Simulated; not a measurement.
**Single-point calculation of AuTe2**

System: AuTe2 (3 atoms in the cell).
Method: DFT, PBE, plane waves, PAW, spin-orbit coupling.

The structure derives from an entry of the Crystallography Open Database.

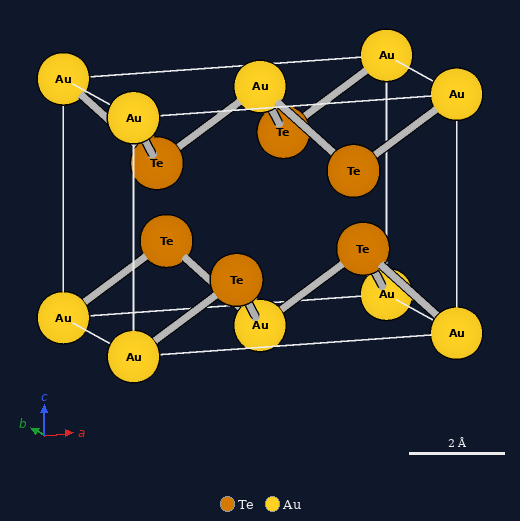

*The structure as given in the input (ball-and-stick view of the cell 2 times as large as that of the calculation, set on its symmetry axes, seen slightly off an axis).*

### Input
```yaml
crystal:
  lattice:
    - [3.6676492311, -2.1089374605, -0.0096998602]
    - [3.6676492311, 2.1089374605, -0.0096998602]
    - [-0.0172908804, 0.0, 5.1907006332]
  atoms:
    - { symbol: Te, position: [0.6809193282, 0.6809193282, 0.7102372494] }
    - { symbol: Te, position: [0.3190806718, 0.3190806718, 0.2897627506] }
    - { symbol: Au, position: [0.0, 0.0, 0.0] }
basis:
  ecutwfc: 420
  ecutrho_ratio: 4
kpoints:
  mp_grid: { grid: [8, 8, 6] }
hamiltonian:
  xc: pbe
scf:
  occupations: { method: gaussian, width: 0.05 }
  mixing: { preconditioner: kerker }
  eigensolver: { kind: davidson }
output:
  forces: true
  stress: true
magnetization:
  noncollinear: true
  spin_orbit: true
```

Launch command:
```bash
dft run input.yaml --threads 4 --pin off --max-ram 9216MiB --backend cpu --events-out ev --progress --plain --runs-dir out
```

### The program's output
```
Engine: dft, aarch64-unknown-linux-gnu
Pseudopotentials: kind: paw_fr
Pseudopotential: Te, paw_fr, valence charge 16, recommended cutoff 420 eV (normal), Te.paw#standard-fr
Pseudopotential: Au, paw_fr, valence charge 19, recommended cutoff 420 eV (normal), Au.paw#standard-fr
Functional definition: PBE
  parameter kappa = 0.804
  parameter beta = 0.06672455060314922
  exchange = pbe_x(kappa = kappa, mu = beta*pi^2/3)
  correlation = pbe_c(beta = beta)
non-collinear run that drives no moment, with spin-orbit: no starting moment large enough to seed its density (crystal.atoms[].spin), no starting occupations that ask for one, no magnetisation constraint and no magnetic field, so the semilocal B_xc is pinned to zero
Crystal: 3 atoms, lattice volume = 80.298 Å³
Basis set: ecut = 420 eV, 1561 PW (Γ), exchange–correlation on 60×60×72 points (8 copies of the dense FFT grid, shifted against one another)
Bands: 62, of which v1, the nominal top of the filled ones, is band 51 counted from 1 (50 counted from 0)
Symmetry: 4 space group operations + 4 with time reversal
Magnetic group: BNS 12.59 (UNI 66), of the structure as read, at distance tolerance 4.3e-5 Å
k-points: 114 of 384
Projection manifold: j_resolved (fully-relativistic pseudo-atomic orbitals)
Non-local potential: Te, projectors of the file, l = 0: 2, l = 1: 4, l = 2: 4, l = 3: 4
Non-local potential: Au, projectors of the file, l = 0: 3, l = 1: 4, l = 2: 4, l = 3: 2
PAW form: soft (Blöchl's): semilocal exchange-correlation on the pseudo side does not see the compensation charge
PAW one-centre angular grid: Te, 590 points (default); XC on 64 Gauss nodes
PAW one-centre angular grid: Au, 590 points (default); XC on 64 Gauss nodes
Initial density: superposition of atomic densities (chi_scale 0.1, normalization cell, long waves kept (reshape's long-wave potential 0.01 eV rms))
Initial wavefunctions: pseudopotential atomic-orbital guess
Functional: x = pbe(κ = 0.804, μ = 0.2195149727645171), c = pbe(β = 0.06672455060314922)
spin=Noncollinear: Kerker preconditioning applied to the charge; magnetization (m_x, m_y, m_z) channels mix plain (no charge-response kernel on spin).
SCF iter   1: F=—  HF=-27155.922446 eV  |F-HF|=—  |Δ(HF+E_count)|=         —  Δρ=1.20e-1  dr2=2.27e1  dr2_m=0.00e0 (ungated)  ethr=1.00e-1  |M|=0.00e0 ∫|m|=0.00e0 μB  |m|>n=0.0e0 m-floor=0.0e0 τ_xc=0.0e0  β_m=0.30  ⟨swp⟩=6.0  Hψ=23556  notcnv=0
SCF iter   2: F=—  HF=-27152.936645 eV  |F-HF|=—  |Δ(HF+E_count)|=    2.99e0  Δρ=4.53e-2  dr2=3.68e0  dr2_m=0.00e0 (ungated)  ethr=4.45e-2  |M|=0.00e0 ∫|m|=0.00e0 μB  |m|>n=0.0e0 m-floor=0.0e0 τ_xc=0.0e0  β_m=0.38  ⟨swp⟩=2.0  Hψ=14139  notcnv=0
iter 3 solved again at ethr=4.23e-4 eV; its pass at ethr=7.21e-3 eV (dr2=2.16e-1 eV) is discarded
SCF iter   3: F=—  HF=-27152.402189 eV  |F-HF|=—  |Δ(HF+E_count)|=   5.34e-1  Δρ=1.24e-2  dr2=2.16e-1  dr2_m=0.00e0 (ungated)  ethr=4.23e-4  |M|=0.00e0 ∫|m|=0.00e0 μB  |m|>n=0.0e0 m-floor=0.0e0 τ_xc=0.0e0  β_m=0.65  ⟨swp⟩=3.5  Hψ=31550  notcnv=0  defer=19
SCF iter   4: F=—  HF=-27152.384711 eV  |F-HF|=—  |Δ(HF+E_count)|=   1.75e-2  Δρ=5.25e-3  dr2=2.65e-2  dr2_m=0.00e0 (ungated)  ethr=4.23e-4  |M|=0.00e0 ∫|m|=0.00e0 μB  |m|>n=0.0e0 m-floor=0.0e0 τ_xc=0.0e0  β_m=0.68  ⟨swp⟩=4.5  Hψ=17466  notcnv=0  defer=40
SCF iter   5: F=—  HF=-27152.378982 eV  |F-HF|=—  |Δ(HF+E_count)|=   5.73e-3  Δρ=1.81e-3  dr2=4.20e-3  dr2_m=0.00e0 (ungated)  ethr=5.19e-5  |M|=0.00e0 ∫|m|=0.00e0 μB  |m|>n=0.0e0 m-floor=0.0e0 τ_xc=0.0e0  β_m=0.84  ⟨swp⟩=3.1  Hψ=15057  notcnv=0  defer=10
SCF iter   6: F=—  HF=-27152.378514 eV  |F-HF|=—  |Δ(HF+E_count)|=   4.68e-4  Δρ=7.67e-4  dr2=8.03e-4  dr2_m=0.00e0 (ungated)  ethr=8.24e-6  |M|=0.00e0 ∫|m|=0.00e0 μB  |m|>n=0.0e0 m-floor=0.0e0 τ_xc=0.0e0  β_m=0.92  ⟨swp⟩=3.0  Hψ=15331  notcnv=0  defer=5
SCF iter   7: F=—  HF=-27152.378442 eV  |F-HF|=—  |Δ(HF+E_count)|=   7.18e-5  Δρ=3.32e-4  dr2=2.52e-4  dr2_m=0.00e0 (ungated)  ethr=1.57e-6  |M|=0.00e0 ∫|m|=0.00e0 μB  |m|>n=0.0e0 m-floor=0.0e0 τ_xc=0.0e0  β_m=0.88  ⟨swp⟩=3.0  Hψ=13560  notcnv=0  defer=1
SCF iter   8: F=—  HF=-27152.378409 eV  |F-HF|=—  |Δ(HF+E_count)|=   3.30e-5  Δρ=1.52e-4  dr2=3.77e-5  dr2_m=0.00e0 (ungated)  ethr=4.94e-7  |M|=0.00e0 ∫|m|=0.00e0 μB  |m|>n=0.0e0 m-floor=0.0e0 τ_xc=0.0e0  β_m=0.94  ⟨swp⟩=3.0  Hψ=13790  notcnv=0  defer=1
SCF iter   9: F=—  HF=-27152.378409 eV  |F-HF|=—  |Δ(HF+E_count)|=   1.34e-8  Δρ=6.09e-5  dr2=3.43e-6  dr2_m=0.00e0 (ungated)  ethr=7.40e-8  |M|=0.00e0 ∫|m|=0.00e0 μB  |m|>n=0.0e0 m-floor=0.0e0 τ_xc=0.0e0  β_m=0.97  ⟨swp⟩=3.0  Hψ=14861  notcnv=0
SCF iter  10: F=—  HF=-27152.378409 eV  |F-HF|=—  |Δ(HF+E_count)|=   4.19e-8  Δρ=2.11e-5  dr2=7.02e-7  dr2_m=0.00e0 (ungated)  ethr=6.72e-9  |M|=0.00e0 ∫|m|=0.00e0 μB  |m|>n=0.0e0 m-floor=0.0e0 τ_xc=0.0e0  β_m=0.98  ⟨swp⟩=3.0  Hψ=17893  notcnv=0
SCF iter  11: F=-27152.378409 eV  HF=-27152.378409 eV  |F-HF|=1.14e-8  |Δ(HF+E_count)|=   1.00e-8  Δρ=5.45e-6  dr2=4.86e-8  dr2_m=0.00e0 (ungated)  ethr=1.38e-9  |M|=0.00e0 ∫|m|=0.00e0 μB  |m|>n=0.0e0 m-floor=0.0e0 τ_xc=0.0e0  ⟨swp⟩=3.0  Hψ=14404  notcnv=0
SCF 1 converged in 11 iterations: F = -27152.378409 eV  dr2 = 4.86e-8
  Residual-converged pass: ⟨swp⟩=3.0  Hψ=15225  notcnv=0  max |occ|·‖R‖ = 6.6e-6 eV (tolerance 6.7e-6 eV)  dr2=4.54e-8  dr2_m=0.00e0 (ungated)  dr2_onsite=1.71e-9  max |Δocc| = 1.5e-8
  greatest PAW one-centre occupation: 1.000 electrons in one spin orbital (limit 2), on the Au atom at site 2 (counted from 0), in its partial waves of l = 0
```

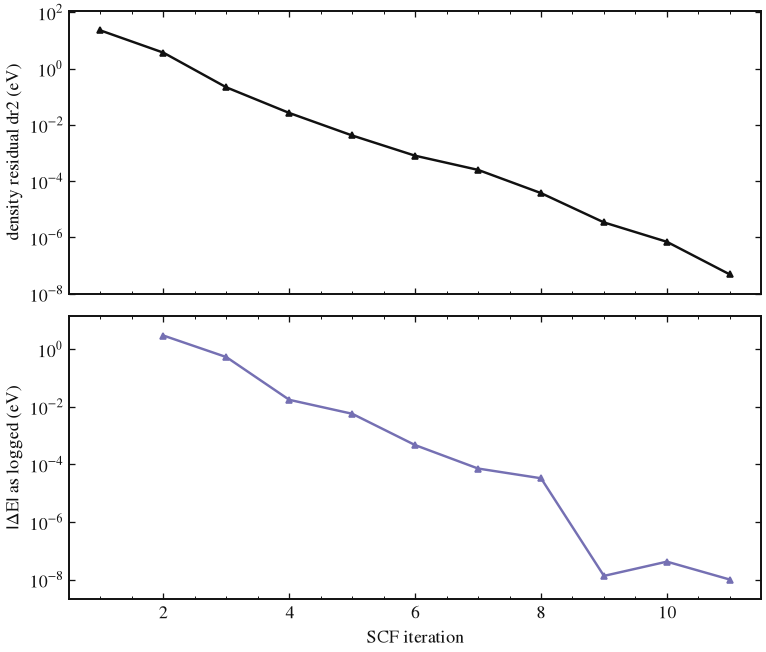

*Convergence of the self-consistent field: density residual dr2 and size of the energy change against the SCF iteration.*

The residual falls at every step.

```
SCF converged after 11 iterations
Magnetization: |M| = 0.0000 μB,  M = (+0.0000, +0.0000, +0.0000) μB
Absolute magnetization: 0.0000 μB (∫|m|)
  site 0: m = (+0.0000, +0.0000, +0.0000) μB, |m| = 0.0000 μB  (R = 1.14 Å)
  site 1: m = (+0.0000, +0.0000, +0.0000) μB, |m| = 0.0000 μB  (R = 1.14 Å)
  site 2: m = (+0.0000, +0.0000, +0.0000) μB, |m| = 0.0000 μB  (R = 1.14 Å)
Free energy (F): -27152.378409 eV
Harris-Foulkes:  -27152.378409 eV  (|F-HF|=1.14e-8)
Internal energy: -27152.376814 eV  (E = F + TS)
E sigma→0 (E₀):  -27152.377612 eV
Entropy (-TS):   -0.001595 eV (-0.532 meV/atom)
Fermi energy:    12.125536 eV
--- Per-component energies (eV) ---
  E_band       = -810.299021
  E_kinetic    = 965.009643
  E_local      = -4686.954230  (includes V_loc(G=0)·N_el)
  E_nonlocal   = -560.360842
  E_hartree    = 2535.336917
  E_xc         = -477.138921
  E_vxc        = -484.068736  (∫ρ·V_xc dr)
  E_paw        = -19064.428334  (= ΣΔE_a)
  E_vpaw       = -1114.598975  (= ΣTr[D̂ρ^β])
  E_aug_tail   = 0.000981  (compensation charges beyond the density's cutoff)
  E_ewald      = -5863.842028
  E_smearing   = -0.001595  (= −TS)
  E_closure    = 0.000000  (closes the sum)
  Σ components = -27152.378409   (vs F -27152.378409, Δ=0.00e0)
--- Forces (eV/Å), atoms counted from 1 ---
  atom   1  Te    -0.03425068     0.00000000     0.05218463
  atom   2  Te     0.03425068     0.00000000    -0.05218463
  atom   3  Au     0.00000000     0.00000000     0.00000000
  max |Σ_I F_I| component: 0.00e0 eV/Å
--- Stress (GPa, compression-positive) ---
       -0.102060       0.000000      -0.092295
        0.000000       0.375453       0.000000
       -0.092295       0.000000       0.285185
  P = ⅓ Tr σ = 0.1862 GPa (1.862 kbar)
```

### Key numbers

```tsv
quantity	value
outcome	converged
space group (tolerance 0.01 Å)	C2/m (12)
electrons treated	51
free energy	−27152.3784 eV
Fermi energy	12.126 eV
net moment of the cell	0.00 μB
integrated absolute moment	0.00 μB
pressure	0.19 GPa
largest force (length of the vector)	0.062 eV/Å
hardware	4 threads of Arm Neoverse V2, 24 GiB of memory available, shared host
wall time	51 s (CPU time 3.4 min)
peak memory	1 GiB
```

### Notes

Settings chosen away from the usual ones: scf.mixing.preconditioner = "kerker", scf.eigensolver.kind = "davidson".
